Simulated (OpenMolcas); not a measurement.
Energy and gradient calculation of GeH2 (charge +1) (part 1 of 2)

The run: energy and gradient calculation of GeH2, charge +1, multiplicity 2. Method and program: BPW91/ANO-RCC-MB, UKS, DKH2, PCM solvent methanol (OpenMolcas 26.06).

The geometry is that of the parent species in another charge or spin state. The geometry comes from this level: PBE0-D4/def2-TZVP.

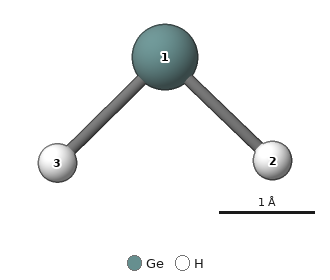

Fig. 1: The structure as given in the input (ball-and-stick view, seen at a tilt; atoms are numbered from 1 in the order of the input). Sticks mark near contacts.

## Input
```
* GeH2 Kohn-Sham DFT
>>> EXPORT MOLCAS_PRINT=2
&gateway
coord
3
bohr
Ge    -1.07733286     0.76552805    -0.49832078
H      1.47965556     1.40520035     0.96187060
H     -0.40232269    -2.17072840    -0.46354982
basis
ANO-RCC-MB
group
NoSym
ricd
rf-input
PCM-Model
Solvent=methanol
End of RF-Input
&seward
&scf
uhf
charge
1
spin
2
ksdft
2
1.0 GGA_X_B88
1.0 GGA_C_PW91
prorbitals
1 2
&alaska
```

Hardware: 1 thread of Arm Neoverse V2, 24 GiB of memory available, shared host.

Launch command:
```bash
export MOLCAS_MEM=1860
pymolcas mol.input > mol.log
```

## Log
```
--- Start Module: gateway ---

                                              &GATEWAY

                       available to each process: 1.9 GB of memory, 1 thread

++    Symmetry information:
      ---------------------

                    Character Table for C1

                             E
                    a        1  x, y, xy, Rz, z, xz, Ry, yz, Rx, I
--

++    Basis set information:
      ----------------------

      Basis set label: GE.ANO-RCC...4S3P1D.

      Electronic valence basis set:
      ------------------
      Associated Effective Charge  32.000000 au
      Associated Actual Charge     32.000000 au
      Nuclear Model: Point charge

      Shell  nPrim  nBasis  Cartesian Spherical Contaminant
         s      20       4        X
         p      17       3        X
         d      11       1                 X

      Basis set label: H.ANO-RCC...1S.

      Electronic valence basis set:
      ------------------
      Associated Effective Charge   1.000000 au
      Associated Actual Charge      1.000000 au
      Nuclear Model: Point charge

      Shell  nPrim  nBasis  Cartesian Spherical Contaminant
         s       8       1        X
--

++    Molecular structure info:
      -------------------------

                    ************************************************
                    **** Cartesian Coordinates / bohr, angstrom ****
                    ************************************************

     Center  Label                x              y              z                     x              y              z
        1      GE1             -1.077333       0.765528      -0.498321             -0.570100       0.405100      -0.263700
        2      H2               1.479656       1.405200       0.961871              0.783000       0.743600       0.509000
        3      H3              -0.402323      -2.170728      -0.463550             -0.212900      -1.148700      -0.245300

                    ***************************************
                    *    InterNuclear Distances / bohr    *
                    ***************************************

               1 GE1           2 H2            3 H3
    1 GE1      0.000000
    2 H2       3.013226        0.000000
    3 H3       3.013047        4.284966        0.000000

                    *******************************************
                    *    InterNuclear Distances / angstrom    *
                    *******************************************

               1 GE1           2 H2            3 H3
    1 GE1      0.000000
    2 H2       1.594530        0.000000
    3 H3       1.594436        2.267506        0.000000
--

            Nuclear Potential Energy             21.47370203 au

--- Stop Module: gateway /rc=_RC_ALL_IS_WELL_ ---
--- Module gateway spent 1 second ---

--- Start Module: seward ---

                                              &SEWARD

                       available to each process: 1.9 GB of memory, 1 thread

               SEWARD will generate:
                  Multipole Moment integrals up to order  2
                  Kinetic Energy integrals
                  Nuclear Attraction integrals (point charge)
                  One-Electron Hamiltonian integrals
                  Velocity integrals
                  Relativistic Douglas-Kroll-Hess integrals:
                    - Parametrization         : EXP
                    - DKH order of Hamiltonian: 2
                    - DKH order of Properties : 0
                         - multipole moment operators
                         - electric potential operators
                         - contact operators
                  Reaction Field integrals (PCM)
                  Orbital angular momentum around ( -1.0344   0.7350  -0.4785 )
                  Velocity quadrupole around ( -1.0344   0.7350  -0.4785 )
                  Atomic mean-field integrals
                  RI decomposed two-electron repulsion integrals stored Cholesky style
                   - acCD auxiliary basis
                   - CD Threshold:   1.00E-04

                   Integrals are discarded if absolute value <: 1.00E-14
                   Integral cutoff threshold is set to       <: 1.00E-16

            Nuclear Potential Energy             21.47370203 au

      Basis set specifications :
      Symmetry species         a
      Basis functions           20

--- Stop Module: seward /rc=_RC_ALL_IS_WELL_ ---

--- Start Module: scf ---

                                                &SCF

                       available to each process: 1.9 GB of memory, 1 thread

++    Input section:
      --------------

      Header of the integral files:

      Cartesian coordinates in angstrom:
      -----------------------------------------------------
      No.  Label        X            Y            Z
      -----------------------------------------------------
       1   GE1       -0.57010000   0.40510000  -0.26370000
       2   H2         0.78300000   0.74360000   0.50900000
       3   H3        -0.21290000  -1.14870000  -0.24530000
      -----------------------------------------------------
      Nuclear repulsion energy =   21.47370203
--

++    Orbital specifications:
      -----------------------

      Symmetry species               1
                                     a
      Frozen orbitals                0
      Start temperature = 0.500
      End temperature   = 0.010
      Temperature Factor= 0.460
      Deleted orbitals               0
      Total number of orbitals      20
      Number of basis functions     20
--

      Molecular charge                           1.000

      Polarizable Continuum Model (PCM) activated
      Solvent: methanol
      Version: Dielectric
      Average area for surface element on the cavity boundary: 0.4000 angstrom^2
      Minimum radius for added spheres: 0.2000 angstrom
      Calculation type: equilibrium

      Numerical integration parameters
      --------------------------------
      Radial quadrature type:                         MHL
      Size of radial grid:                            75
      Lebedev angular grid:                           29
      Angular grid pruned with the crowding factor:  3.00E+00
                                 and fading factor:  6.00E+00
      Screening threshold for integral computation:   1.00E-11
      Radial quadrature accuracy:                     1.00E-25
      Maximum batch size:                             128
      AO values are stored on disk
      The same grid will be used for all iterations.

      DFT functional specifications
      -----------------------------
      Using Libxc version: 6.2.2
      Please cite the following reference:
      S. Lehtola, C. Steigemann, M. J.T. Oliveira, and M. A.L. Marques.,  SoftwareX 7, 1–5 (2018) doi:10.1016/j.softx.2017.11.002

      * Becke 88
        - A. D. Becke.,  Phys. Rev. A 38, 3098 (1988) doi:10.1103/PhysRevA.38.3098
      * Perdew & Wang 91
        - J. P. Perdew. In P. Ziesche and H. Eschrig, editors, Proceedings of the 75. WE-Heraeus-Seminar and 21st Annual International Symposium on Electronic Structure of Solids, 11. Berlin, 1991. Akademie Verlag. doi:
        - J. P. Perdew, J. A. Chevary, S. H. Vosko, K. A. Jackson, M. R. Pederson, D. J. Singh, and C. Fiolhais.,  Phys. Rev. B 46, 6671 (1992) doi:10.1103/PhysRevB.46.6671
        - J. P. Perdew, J. A. Chevary, S. H. Vosko, K. A. Jackson, M. R. Pederson, D. J. Singh, and C. Fiolhais.,  Phys. Rev. B 48, 4978 (1993) doi:10.1103/PhysRevB.48.4978.2

++    Optimization specifications:
      ----------------------------

      SCF Algorithm: LK-RI/DF USCF
      LK screening threshold:                     4.50E-02
      Local-Exchange (LK) algorithm.
       - the density matrix is decomposed
      D(i)-D(i-1) density differences are used
      Number of density matrices in core                 5
      Maximum number of NDDO SCF iterations            400
      Maximum number of HF SCF iterations              400
      Threshold for SCF energy change             1.00E-09
      Threshold for density matrix                1.00E-04
      Threshold for Fock matrix                   1.50E-04
      Threshold for linear dependence             1.00E-09
      Threshold at which DIIS is turned on        1.50E-01
      Maximum depth in the DIIS procedure                5
      Maximum depth in the BFGS Hessian update          30
      Threshold at which QNR/C2DIIS is turned on  7.50E-02
      Threshold for Norm(delta) (QNR/C2DIIS)      1.00E-03
      All orbitals punched on: UHFORB
--

      Input vectors read from INPORB
      Orbital file label: *Guess orbitals

++ Convergence information
                               UHF [...]      iterations: Energy and convergence statistics

Iter     Tot. [...]      One-elec.       Two-elec.     Energy      Max Dij or  Max Fij      DNorm      TNorm      AccCon     Time
         Energy          Energy          Energy        Change      Delta Norm                                                in Sec.

 The total and one-electron energies are shifted by a value of      2000. a.u.

   1   -97.836111777  -782.245887216   777.290139327   0.00E+00    1.71E-01*   2.33E-01*    8.29E+00   2.31E+02   None         0.
   2   -99.241641823  -814.225973775   807.864695840  -1.41E+00*   2.12E-01*   1.14E-01*    2.06E+00   2.35E+02   EDIIS        0.
   3   -99.565683422  -810.391275263   803.705955728  -3.24E-01*   1.90E-01*   5.03E-02*    1.61E+00   2.34E+02   EDIIS        0.
   4   -99.712920041  -812.812974156   805.980418003  -1.47E-01*   1.33E-01*   2.83E-02*    9.86E-01   2.34E+02   EDIIS        0.
   5   -99.768315377  -810.965727520   804.077776031  -5.54E-02*   1.71E-01*   3.43E-02*    8.18E-01   2.34E+02   EDIIS        0.
   6   -99.787678703  -812.246603359   805.339288544  -1.94E-02*   1.06E-01*   1.97E-02*    5.13E-01   2.34E+02   EDIIS        0.
   7   -99.793415188  -811.331363669   804.418312370  -5.74E-03*   8.13E-02*   1.62E-02*    3.17E-01   2.34E+02   EDIIS        0.

       Fermi aufbau procedure completed!
      nOcc(alpha)=   17
      nOcc(beta) =   16

   8   -99.794044417  -811.971712854   805.058032324  -6.29E-04*   3.09E-03*   6.10E-03*    2.17E-01   2.34E+02   c2DIIS       0.
   9   -99.794576671  -811.706468511   804.792255727  -5.32E-04*   5.26E-04    5.55E-05     9.54E-03   2.34E+02   QNRc2DIIS    0.
  10   -99.794576703  -811.706398556   804.792185740  -3.19E-08*   2.90E-04    1.88E-05     8.20E-04   2.34E+02   QNRc2DIIS    0.
  11   -99.794576707  -811.706253296   804.792040477  -3.41E-09*   8.04E-05    8.56E-06     4.39E-04   2.34E+02   QNRc2DIIS    0.
  12   -99.794576707  -811.706273394   804.792060575  -4.01E-10    3.02E-06    4.50E-07     1.06E-04   2.34E+02   QNRc2DIIS    0.

       Convergence after  12 Iterations
--

 *****************************************************************************************************************************
 *                                             SCF/KS-DFT Program, Final results                                             *
 *                                                       Final Results                                                       *
 *****************************************************************************************************************************

::    Total KS-DFT energy                           -2099.7945767072
      One-electron energy                           -2811.7062733940
      Two-electron energy                             804.7920605746
      Nuclear repulsion energy                        -92.8803638877
      Kinetic energy (interpolated)                  2227.4921951044
      Virial theorem                                    0.9426720243
      Total spin, S(S+1)                                0.7513302374
      Total spin, S                                     0.5006648977
      Max non-diagonal density matrix element           0.0000016164
      Max non-diagonal Fock matrix element              0.0000000754

      All orbitals with orbital energies smaller than  E(LUMO)+0.5 are printed

++    Molecular orbitals:
      -------------------

      Title: UKS-DFT orbitals (alpha)

      Molecular orbitals for symmetry species 1: a

      Basis set list:
        1 GE1    1s                 11 GE1    2pz
        2 GE1    2s                 12 GE1    3pz
        3 GE1    3s                 13 GE1    4pz
        4 GE1    4s                 14 GE1    3d2-
        5 GE1    2px                15 GE1    3d1-
        6 GE1    3px                16 GE1    3d0
        7 GE1    4px                17 GE1    3d1+
        8 GE1    2py                18 GE1    3d2+
        9 GE1    3py                19 H2     1s
       10 GE1    4py                20 H3     1s

  Index Energy  Occupation Coefficients ...

    1 -402.6468    1.0000          1 GE1    1s     ( 1.000),

    2  -50.5758    1.0000          2 GE1    2s     ( 1.000),

    3  -44.2403    1.0000          5 GE1    2px    (-0.475),    11 GE1    2pz    ( 0.875),

    4  -44.2384    1.0000          5 GE1    2px    ( 0.763),     8 GE1    2py    (-0.542),

    5  -44.2370    1.0000          5 GE1    2px    ( 0.439),     8 GE1    2py    ( 0.835),

    6   -6.3698    1.0000          3 GE1    3s     ( 1.000),

    7   -4.4376    1.0000          6 GE1    3px    (-0.475),    12 GE1    3pz    ( 0.875),

    8   -4.4314    1.0000          6 GE1    3px    ( 0.763),     9 GE1    3py    (-0.542),

    9   -4.4270    1.0000          6 GE1    3px    ( 0.439),     9 GE1    3py    ( 0.835),

   10   -1.2691    1.0000         16 GE1    3d0    ( 0.628),    17 GE1    3d1+   (-0.728),

   11   -1.2677    1.0000         15 GE1    3d1-   (-0.509),    16 GE1    3d0    ( 0.534),    17 GE1    3d1+   ( 0.500),    18 GE1    3d2+   (-0.416),

   12   -1.2639    1.0000         14 GE1    3d2-   (-0.440),    15 GE1    3d1-   ( 0.697),    16 GE1    3d0    ( 0.504),

   13   -1.2623    1.0000         14 GE1    3d2-   ( 0.397),    17 GE1    3d1+   ( 0.408),    18 GE1    3d2+   ( 0.785),
```

The OpenMolcas run behind this (3 atoms in its input) took 6 s of wall time on one thread of Arm Neoverse V2. The machine was shared with other jobs.
